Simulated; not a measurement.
# Optical absorption of Cu₃N by r²SCAN, LDA and PBE

Cu₃N (space group Pm3̄m, No. 221), with a = 3.807 Å. The same cell was run with r²SCAN, LDA and PBE on 8 × 8 × 8 k-points, from independent transitions between the bands. The plot shows ε₂.

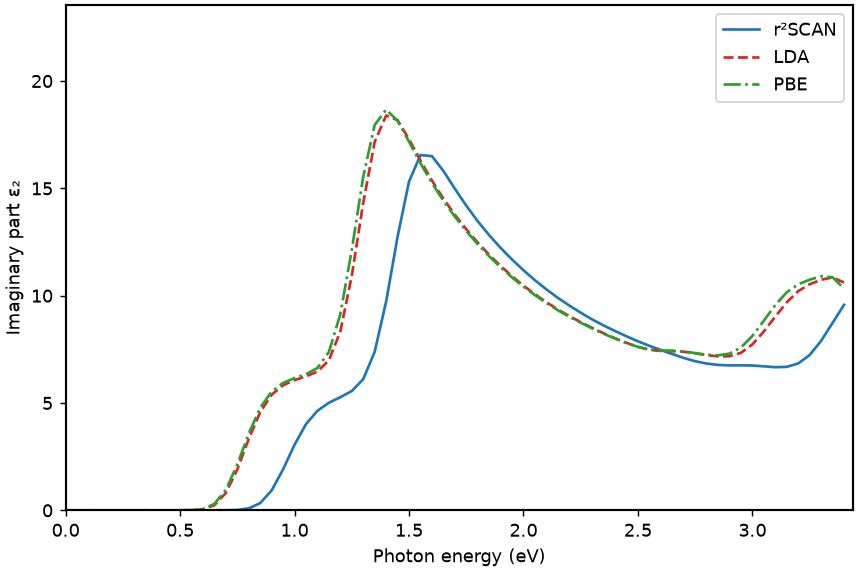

| functional | smallest vertical gap (eV) | ε∞ | one peak of ε₂ (eV) |
| --- | --- | --- | --- |
| r²SCAN | 0.85 | 12.60 | 1.6 |
| LDA | 0.71 | 14.51 | 1.4 |
| PBE | 0.69 | 14.66 | 1.4 |

r²SCAN opens the widest vertical gap, 0.85 eV, 0.16 eV more than PBE, and has the lowest ε∞. Moved up by 0.20 eV, the curve of PBE stays within 13 % of the tallest peak from that of r²SCAN. Small bumps can be left over from the k-mesh. Excitons are missing, so measured absorption is stronger near its onset. Local fields are left out. With r²SCAN the smallest gap of all, 0.28 eV on the mesh, is indirect; the weak absorption that sets in there needs phonons and is missing here. All of these functionals as a rule give too small a gap.

Values given without a source come from calculations.

Measured cost of the runs behind these results (SCF and optical response, Cu3N, 4 atoms, k-mesh 6×6×6, dense mesh 8×8×8), all on 4 threads of Intel Xeon Platinum 8488C (Sapphire Rapids), shared host:

| level | cutoff | wall time |
| --- | --- | --- |
| PBE | 420 eV | 17 s |
| LDA | 420 eV | 16 s |
| r2SCAN | 500 eV | 21 s |
